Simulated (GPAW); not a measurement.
Consider Sn on a Se site (antisite) in SnSe.

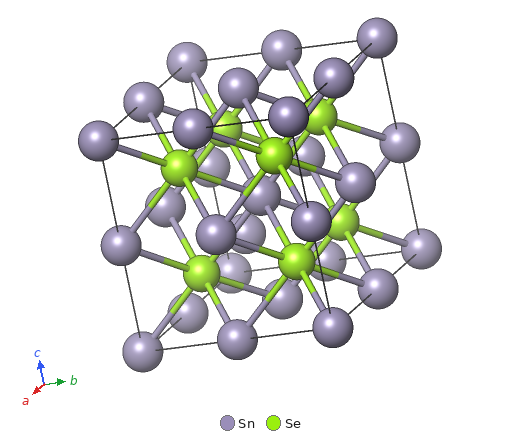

The structure (tin purple, selenium green). Bonds to atoms that aren't drawn are left out. Some periodic images of atoms are drawn too.

```xyz
16
Lattice="0.0000 6.0200 6.0200 6.0200 0.0000 6.0200 6.0200 6.0200 0.0000" Properties=species:S:1:pos:R:3 pbc="T T T"
Sn    6.0194    0.0091    6.0150
Sn    3.0338    9.0321    6.0064
Sn    3.0033    0.0194    2.9997
Sn    6.0370    9.0369    3.0506
Sn    6.0227    3.0118    3.0224
Sn    3.0220    6.0205    3.0071
Sn    3.0427    3.0093    5.9836
Sn    6.0230    6.0107    6.0276
Sn    3.0114    3.0148    2.9870
Se    6.0203    6.0210    3.0102
Se    6.0185    3.0110    6.0156
Se    3.0119    6.0201    6.0179
Se    9.0319    6.0215    6.0176
Se    6.0179    9.0309    6.0158
Se    6.0193    6.0201    9.0303
Se    9.0350    9.0347    9.0207
```

Absorber: atom 9, with 4 Sn at 3.00 Å and 2 Sn at 3.01 Å (octahedral; the defect atom itself). Method: GPAW, LDA, excited-electron core hole (neutral cell), 16-atom cell with 8.5 Å between holes, 3×3×3 k points, dipole transitions, Gaussian full width 8.49 eV.

Q: Predict the near-edge structure at the Sn K edge.

Main maxima up to 22 eV above the zero (height): 5.4 eV (1.32). A K edge sees empty p states on the absorber. 

The Sn K spectrum (energy from the lowest empty level; intensity scaled to a mean of 1 over the first 20 eV):

| E (eV) | intensity |
| --- | --- |
| -2.0 | 0.30 |
| -0.5 | 0.52 |
| 1.0 | 0.79 |
| 2.5 | 1.07 |
| 4.0 | 1.26 |
| 5.5 | 1.32 |
| 7.0 | 1.25 |
| 8.5 | 1.11 |
| 10.0 | 0.96 |
| 11.5 | 0.87 |
| 13.0 | 0.84 |
| 14.5 | 0.84 |
| 16.0 | 0.87 |
| 17.5 | 0.91 |
| 19.0 | 0.95 |
| 20.5 | 1.00 |
| 22.0 | 1.03 |
| 23.5 | 1.05 |
| 25.0 | 1.04 |

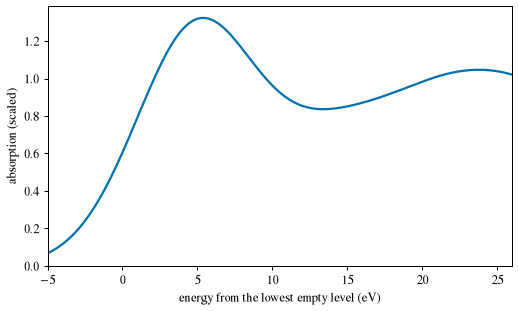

The Sn K edge.

The script folds with a Gaussian, whereas the core hole's own line is a Lorentzian, so the onset is too steep and the first peak too high. The cell shows no gap over 0.35 eV; the host's own band filling, the defect's levels or the functional may be the cause. In so small a cell the defects form an ordered array, and no site is far from one. Lifetime broadening is put in by hand, and intensities beyond about 20 eV depend on it and on the partial waves.

Wall times of the underlying runs (GPAW, LDA, Sn9Se7, 16 atoms, k-mesh 3×3×3, cutoff 400 eV), all on 4 MPI ranks of Arm Neoverse V1, shared host:

| run | spectrum's k-mesh | empty bands | core hole | wall time |
| --- | --- | --- | --- | --- |
| SCF | – | – | – | 89 s |
| core-level spectrum | 3×3×3 | 204 | XCH | 6.3 min |

[Banner, clock and machine lines of the logs are left out without a mark of their own.]

[Logs are printed without paths, hosts, clocks, repeated set-up lines and the standing remarks that a program may print on its own settings, such as how far it seeks lower states.]

[Hosts, paths, dates, database ids (printed as entryN), source tags and the programs' standing remarks are cut or masked in the printed files.]

[Lists of maxima count a maximum above −3 eV only where it reaches 4 % of the highest in the window and stands out from its surroundings by 2 % of it (1.5 % where it reaches 55 %); shoulders and weaker maxima are passed over, and of the rest the first, up to two pre-edge ones and the few strongest are named.]
